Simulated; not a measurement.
# C4H9Cl3Ge: one molecule under many settings

Aim: run C4H9Cl3Ge under a spread of inputs, and see what each costs and gives.

Method: the settings change from run to run; program: unnamed code, Gaussian basis.

**1. The geometry**

The structure was relaxed beforehand with PBE0-D4 in a triple-zeta def2 set.

17 atoms, charge 0, spin multiplicity 1.

Atoms are counted from 1 here; the program's logs count them from 0.

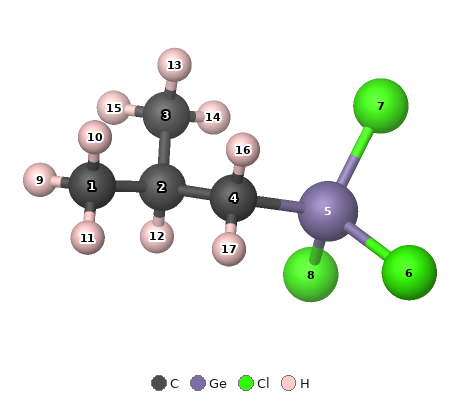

The geometry (carbon dark grey, germanium purple, chlorine green, hydrogen pink); atoms are numbered from 1 in the order of the file.

Geometry (Å):

```xyz
17

C    -0.1842   -1.9670    0.6943
C    -0.3250   -0.6473   -0.0536
C    -1.5079    0.1525    0.4707
C     0.9843    0.1313    0.0421
Ge    1.0598    1.7735   -0.9916
Cl    3.0890    2.2701   -1.4550
Cl    0.2371    3.4634    0.0314
Cl    0.0111    1.5907   -2.8490
H    -1.0972   -2.5608    0.6071
H    -0.0001   -1.7921    1.7586
H     0.6443   -2.5627    0.3037
H    -0.5070   -0.8736   -1.1105
H    -1.3496    0.4454    1.5130
H    -1.6796    1.0637   -0.1075
H    -2.4232   -0.4414    0.4252
H     1.2004    0.4190    1.0764
H     1.8287   -0.4653   -0.3147
```

**2. RPBE/ANO-RCC-VTZP**

Set apart from the defaults: D3(BJ) with three-body dispersion, high accuracy.

Contents of in.yaml:

```yaml
crystal:
  periodic: [false, false, false]
  atoms:
    - {symbol: C, position_ang: [-0.184246, -1.966970, 0.694279]}
    - {symbol: C, position_ang: [-0.325028, -0.647346, -0.053635]}
    - {symbol: C, position_ang: [-1.507891, 0.152511, 0.470656]}
    - {symbol: C, position_ang: [0.984283, 0.131313, 0.042077]}
    - {symbol: Ge, position_ang: [1.059842, 1.773506, -0.991642]}
    - {symbol: Cl, position_ang: [3.088996, 2.270071, -1.455046]}
    - {symbol: Cl, position_ang: [0.237115, 3.463398, 0.031422]}
    - {symbol: Cl, position_ang: [0.011117, 1.590706, -2.848996]}
    - {symbol: H, position_ang: [-1.097193, -2.560836, 0.607102]}
    - {symbol: H, position_ang: [-0.000087, -1.792077, 1.758648]}
    - {symbol: H, position_ang: [0.644267, -2.562668, 0.303656]}
    - {symbol: H, position_ang: [-0.507016, -0.873615, -1.110537]}
    - {symbol: H, position_ang: [-1.349582, 0.445426, 1.512995]}
    - {symbol: H, position_ang: [-1.679646, 1.063715, -0.107536]}
    - {symbol: H, position_ang: [-2.423200, -0.441411, 0.425152]}
    - {symbol: H, position_ang: [1.200441, 0.419038, 1.076368]}
    - {symbol: H, position_ang: [1.828727, -0.465261, -0.314661]}
basis:
  gaussian: {orbitals: ANO-RCC-VTZP}
hamiltonian: {xc: {name: RPBE}, dispersion: d3bjatm}
accuracy: high
```

Run with:

```sh
$ dft run in.yaml --threads 5 --pin off --events-out ev --progress --plain --max-ram 66560MiB --backend cuda --devices 0, --max-vram 37GiB
```

Log:

```text
Functional definition: RPBE
  name "RPBE"
  cite "Hammer, Hansen & Nørskov, Phys. Rev. B 59, 7413 (1999) doi:10.1103/PhysRevB.59.7413"
  cite "Perdew, Burke & Ernzerhof, Phys. Rev. Lett. 77, 3865 (1996) doi:10.1103/PhysRevLett.77.3865"
  parameter kappa = 0.804
  parameter beta = 0.06672455060314922
  exchange = rpbe_x(kappa = kappa, mu = beta*pi^2/3)
  correlation = pbe_c(beta = beta)
7363 factors; integrals over basis functions are off by at most 4.5e-9 eV
mean field evaluation 1: about -99076.3018 eV, gradient 9.0e1 eV
mean field evaluation 2: about -98951.1215 eV, gradient 2.2e2 eV
mean field evaluation 4: about -99094.8976 eV, gradient 1.3e1 eV
mean field evaluation 8: about -99095.2886 eV, gradient 5.5e-1 eV
mean field evaluation 16: about -99095.2946 eV, gradient 5.7e-4 eV
mean field -99095.29460911 eV, -3641.6849076817 hartree, gradient 7.2e-8 eV, S^2 0.000000; 0 other end points of the search recorded, 0 dependent functions left out
reference -99095.29461667 eV, -3641.6849079593 hartree; 58, 58 occupied and 333, 333 virtual orbitals, 7363 factors
Total energy: -99098.11608849 eV, -3641.7885951365 hartree
Relativity: scalar
```

Wall time 74 s (1 × H100 (card shared with other runs) with 5 threads of AMD EPYC 7R13, shared host); peak host memory 2.5 GiB.

**3. B3LYP5/def2-TZVPD**

Set apart from the defaults: charge -1, multiplicity 2.

Changes to in.yaml since step 2:

```diff
@@ -21,4 +21,5 @@
 basis:
-  gaussian: {orbitals: ANO-RCC-VTZP}
-hamiltonian: {xc: {name: RPBE}, dispersion: d3bjatm}
-accuracy: high
+  gaussian: {orbitals: def2-TZVPD}
+total_charge: -1
+magnetization: {spin_polarized: true, initial_magnetization: 1}
+hamiltonian: {xc: {name: B3LYP5}}
```

The command is unchanged.

Log, shortened:

```text
Functional definition: B3LYP5
  name "B3LYP5"
  cite "Stephens, Devlin, Chabalowski & Frisch, J. Phys. Chem. 98, 11623 (1994) doi:10.1021/j100096a001"
  cite "Becke, Phys. Rev. A 38, 3098 (1988) doi:10.1103/PhysRevA.38.3098"
  cite "Lee, Yang & Parr, Phys. Rev. B 37, 785 (1988) doi:10.1103/PhysRevB.37.785"
  cite "Vosko, Wilk & Nusair, Can. J. Phys. 58, 1200 (1980) doi:10.1139/p80-159"
[...]
2457 factors; their error is unknown
[...]
mean field -98378.52605408 eV, -3615.3441491276 hartree, gradient 1.8e-5 eV, S^2 0.750939; 8 other end points of the search recorded, 0 dependent functions left out
reference -98378.52635851 eV, -3615.3441603149 hartree; 59, 58 occupied and 362, 363 virtual orbitals, 2457 factors
Total energy: -98378.52635851 eV, -3615.3441603149 hartree
```

It took 21 s on 1 × H100 (card shared with other runs) with 5 threads of AMD EPYC 7R13, shared host; peak host memory 1 GiB.

⟨S²⟩ 0.751.

**4. r2SCAN0/ANO-RCC-VTZP**

This run has atoms shaken by 0.03 Å, D3(BJ) dispersion.

Contents of in.yaml:

```yaml
crystal:
  periodic: [false, false, false]
  atoms:
    - {symbol: C, position_ang: [-0.124396, -1.917203, 0.670578]}
    - {symbol: C, position_ang: [-0.296021, -0.640462, -0.089235]}
    - {symbol: C, position_ang: [-1.497660, 0.144083, 0.510364]}
    - {symbol: C, position_ang: [0.988077, 0.162963, 0.047136]}
    - {symbol: Ge, position_ang: [1.030359, 1.760161, -0.956334]}
    - {symbol: Cl, position_ang: [3.091314, 2.306596, -1.491159]}
    - {symbol: Cl, position_ang: [0.268563, 3.426467, 0.054716]}
    - {symbol: Cl, position_ang: [-0.007204, 1.564822, -2.844465]}
    - {symbol: H, position_ang: [-1.132685, -2.562811, 0.645843]}
    - {symbol: H, position_ang: [-0.004485, -1.786242, 1.791082]}
    - {symbol: H, position_ang: [0.672361, -2.554287, 0.285855]}
    - {symbol: H, position_ang: [-0.534649, -0.897549, -1.099349]}
    - {symbol: H, position_ang: [-1.354990, 0.449904, 1.504148]}
    - {symbol: H, position_ang: [-1.701740, 1.070822, -0.069617]}
    - {symbol: H, position_ang: [-2.446481, -0.451494, 0.385841]}
    - {symbol: H, position_ang: [1.216497, 0.414256, 1.095852]}
    - {symbol: H, position_ang: [1.826618, -0.485939, -0.327787]}
basis:
  gaussian: {orbitals: ANO-RCC-VTZP}
hamiltonian: {xc: {name: r2SCAN0}, dispersion: d3bj}
output: {forces: true}
```

Launched as before.

Log, shortened:

```text
Warning: the engine holds no damping parameters fitted to this dispersion correction and functional, so the run takes those fitted to r2scan0 beside the three-body term, which d3bj leaves out (hamiltonian.dispersion, under Limitations)
Functional definition: r2SCAN0
  name "r2SCAN0"
  cite "Bursch, Neugebauer, Ehlert & Grimme, J. Chem. Phys. 156, 134105 (2022) doi:10.1063/5.0086040"
  cite "Furness, Kaplan, Ning, Perdew & Sun, J. Phys. Chem. Lett. 11, 8208 (2020) doi:10.1021/acs.jpclett.0c02405"
  cite "Furness, Kaplan, Ning, Perdew & Sun, J. Phys. Chem. Lett. 11, 9248 (2020) doi:10.1021/acs.jpclett.0c03077"
  parent r2scan
[...]
3045 factors; their error is unknown
[...]
mean field -99092.39327883 eV, -3641.5782857605 hartree, gradient 2.4e-5 eV, S^2 0.000000; 0 other end points of the search recorded, 0 dependent functions left out
[...]
reference -99092.39329973 eV, -3641.5782865284 hartree; 58, 58 occupied and 333, 333 virtual orbitals, 3045 factors
[...]
Atom 6 at     0.268563     3.426467     0.054716 Å, force    -0.284053     0.473272     0.267042 eV/Å
Atom 7 at    -0.007204     1.564822    -2.844465 Å, force     0.190736     0.041365     0.480624 eV/Å
Atom 8 at    -1.132685    -2.562811     0.645843 Å, force     2.214689     1.366113    -0.275767 eV/Å
Atom 9 at    -0.004485    -1.786242     1.791082 Å, force     0.242997     0.156100    -1.406252 eV/Å
Atom 10 at     0.672361    -2.554287     0.285855 Å, force    -0.054774     0.126911     0.118039 eV/Å
Atom 11 at    -0.534649    -0.897549    -1.099349 Å, force     0.134838     0.166001    -0.722777 eV/Å
Atom 12 at    -1.354990     0.449904     1.504148 Å, force     0.243384     0.058639     1.380784 eV/Å
Atom 13 at    -1.701740     1.070822    -0.069617 Å, force     0.271392    -0.544102     0.299999 eV/Å
Atom 14 at    -2.446481    -0.451494     0.385841 Å, force     1.093207     0.510748     0.456446 eV/Å
Atom 15 at     1.216497     0.414256     1.095852 Å, force    -0.208458    -0.101257    -0.444933 eV/Å
Atom 16 at     1.826618    -0.485939    -0.327787 Å, force    -0.586429     0.870975     0.344676 eV/Å
Dipole moment:    -0.222384    -0.590160     0.430302 e Å
```

It took 19 s on 1 × H100 (card shared with other runs) with 5 threads of AMD EPYC 7R13, shared host; peak host memory 1.6 GiB.

Largest force 3.730 eV/Å, dipole 3.67 D.

**5. PBEsol/cc-pVTZ-DK**

Set apart from the defaults: atoms shaken by 0.15 Å.

Contents of in.yaml:

```yaml
crystal:
  periodic: [false, false, false]
  atoms:
    - {symbol: C, position_ang: [-0.438236, -1.836355, 0.730846]}
    - {symbol: C, position_ang: [-0.144138, -0.610779, -0.063821]}
    - {symbol: C, position_ang: [-1.589536, -0.224996, 0.633091]}
    - {symbol: C, position_ang: [0.994671, -0.011487, 0.052189]}
    - {symbol: Ge, position_ang: [1.093339, 1.658761, -0.855985]}
    - {symbol: Cl, position_ang: [2.980704, 2.143365, -1.536795]}
    - {symbol: Cl, position_ang: [0.197417, 3.611057, -0.192149]}
    - {symbol: Cl, position_ang: [-0.256859, 1.689943, -2.746603]}
    - {symbol: H, position_ang: [-1.000008, -2.633609, 0.744914]}
    - {symbol: H, position_ang: [0.199060, -1.602227, 1.450376]}
    - {symbol: H, position_ang: [0.469497, -2.748939, 0.268949]}
    - {symbol: H, position_ang: [-0.438498, -0.967112, -1.114662]}
    - {symbol: H, position_ang: [-1.432938, 0.474366, 1.487396]}
    - {symbol: H, position_ang: [-1.669891, 0.990059, -0.216853]}
    - {symbol: H, position_ang: [-2.578732, -0.407970, 0.280489]}
    - {symbol: H, position_ang: [1.288181, 0.494661, 1.438630]}
    - {symbol: H, position_ang: [1.627031, -0.311344, -0.089862]}
basis:
  gaussian: {orbitals: cc-pVTZ-DK}
hamiltonian: {xc: {name: PBEsol}}
output: {forces: true}
```

Launched as before.

Log, shortened:

```text
Functional definition: PBEsol
  name "PBEsol"
  cite "Perdew et al., Phys. Rev. Lett. 100, 136406 (2008) doi:10.1103/PhysRevLett.100.136406"
  cite "Perdew, Burke & Ernzerhof, Phys. Rev. Lett. 77, 3865 (1996) doi:10.1103/PhysRevLett.77.3865"
  parent pbesol
[...]
2407 factors; their error is unknown
[...]
mean field -98938.51470844 eV, -3635.9233526013 hartree, gradient 2.4e-5 eV, S^2 0.000000; 0 other end points of the search recorded, 0 dependent functions left out
[...]
reference -98938.51475932 eV, -3635.9233544712 hartree; 58, 58 occupied and 333, 333 virtual orbitals, 2407 factors
Total energy: -98938.51475932 eV, -3635.9233544712 hartree
Relativity: scalar
Atom 0 at    -0.438236    -1.836355     0.730846 Å, force     7.513741    -1.196925    -3.687531 eV/Å
Atom 1 at    -0.144138    -0.610779    -0.063821 Å, force   -12.741114    -6.218250    -2.107371 eV/Å
[...]
Atom 7 at    -0.256859     1.689943    -2.746603 Å, force     0.921124    -0.528014     1.016439 eV/Å
Atom 8 at    -1.000008    -2.633609     0.744914 Å, force    -4.780966    -3.203461     0.104820 eV/Å
Atom 9 at     0.199060    -1.602227     1.450376 Å, force     1.919641     0.119148     5.184436 eV/Å
Atom 10 at     0.469497    -2.748939     0.268949 Å, force    -0.940156     1.335358     0.698043 eV/Å
Atom 11 at    -0.438498    -0.967112    -1.114662 Å, force     0.552618     1.155156     0.501955 eV/Å
Atom 12 at    -1.432938     0.474366     1.487396 Å, force    -0.284823    -0.969553     0.175098 eV/Å
Atom 13 at    -1.669891     0.990059    -0.216853 Å, force    -0.213323    -1.825592     1.751464 eV/Å
Atom 14 at    -2.578732    -0.407970     0.280489 Å, force    -0.625066    -1.343251    -0.187001 eV/Å
Atom 15 at     1.288181     0.494661     1.438630 Å, force    -0.909832    -1.343617    -3.342693 eV/Å
Atom 16 at     1.627031    -0.311344    -0.089862 Å, force    37.997495   -18.804956    -8.698810 eV/Å
Dipole moment:     0.038790    -0.677013     0.522013 e Å
```

Run time: 16 s. Hardware: 1 × H100 (card shared with other runs) with 5 threads of AMD EPYC 7R13, shared host; peak host memory 0.94 GiB.

Largest force 43.279 eV/Å, dipole 4.11 D.

**6. B3LYP/6-31G***

Options: charge +1, multiplicity 2, atoms shaken by 0.08 Å, density fitting with cc-pVTZ-jkfit, the search for lower states set to full.

Contents of in.yaml:

```yaml
crystal:
  periodic: [false, false, false]
  atoms:
    - {symbol: C, position_ang: [-0.431041, -1.868281, 0.633686]}
    - {symbol: C, position_ang: [-0.302066, -0.448392, -0.059065]}
    - {symbol: C, position_ang: [-1.450645, 0.177712, 0.379677]}
    - {symbol: C, position_ang: [1.116428, 0.082476, -0.116323]}
    - {symbol: Ge, position_ang: [1.076809, 1.878954, -1.080480]}
    - {symbol: Cl, position_ang: [3.078824, 2.152553, -1.538485]}
    - {symbol: Cl, position_ang: [0.295453, 3.466556, 0.016385]}
    - {symbol: Cl, position_ang: [-0.025445, 1.593562, -2.870675]}
    - {symbol: H, position_ang: [-1.131478, -2.569592, 0.690274]}
    - {symbol: H, position_ang: [-0.013227, -1.835015, 1.724460]}
    - {symbol: H, position_ang: [0.689939, -2.516378, 0.483970]}
    - {symbol: H, position_ang: [-0.457034, -0.719860, -1.132706]}
    - {symbol: H, position_ang: [-1.303220, 0.492201, 1.492733]}
    - {symbol: H, position_ang: [-1.699586, 1.157537, -0.158495]}
    - {symbol: H, position_ang: [-2.474251, -0.334762, 0.547098]}
    - {symbol: H, position_ang: [1.232076, 0.502407, 1.097163]}
    - {symbol: H, position_ang: [1.753938, -0.411864, -0.195520]}
basis:
  gaussian: {orbitals: "6-31G*", fitting: {mean_field: cc-pVTZ-jkfit}}
total_charge: 1
magnetization: {spin_polarized: true, initial_magnetization: 1}
hamiltonian: {xc: {name: B3LYP}}
scf: {lower_state_search: full}
```

Run with:

```sh
$ dft run in.yaml --threads 5 --pin off --events-out ev --progress --plain --max-ram 66560MiB --backend cpu
```

Log, shortened:

```text
Functional definition: B3LYP
  name "B3LYP"
  cite "Stephens, Devlin, Chabalowski & Frisch, J. Phys. Chem. 98, 11623 (1994) doi:10.1021/j100096a001"
  cite "Becke, Phys. Rev. A 38, 3098 (1988) doi:10.1103/PhysRevA.38.3098"
  cite "Lee, Yang & Parr, Phys. Rev. B 37, 785 (1988) doi:10.1103/PhysRevB.37.785"
  cite "Vosko, Wilk & Nusair, Can. J. Phys. 58, 1200 (1980) doi:10.1139/p80-159"
[...]
1156 factors; integrals over basis functions are off by at most 1.6e-1 eV
[...]
mean field -98362.65957483 eV, -3614.7610667697 hartree, gradient 5.9e-6 eV, S^2 0.752993; 12 other end points of the search recorded, 0 dependent functions left out
reference -98362.65986668 eV, -3614.7610774950 hartree; 58, 57 occupied and 112, 113 virtual orbitals, 1156 factors
Total energy: -98362.65986668 eV, -3614.7610774950 hartree
```

Run time: 80 s. Hardware: 5 threads of AMD EPYC 7R13, shared host; peak memory 1.3 GiB.

⟨S²⟩ 0.753.

(Continued in part 2 of 2.)
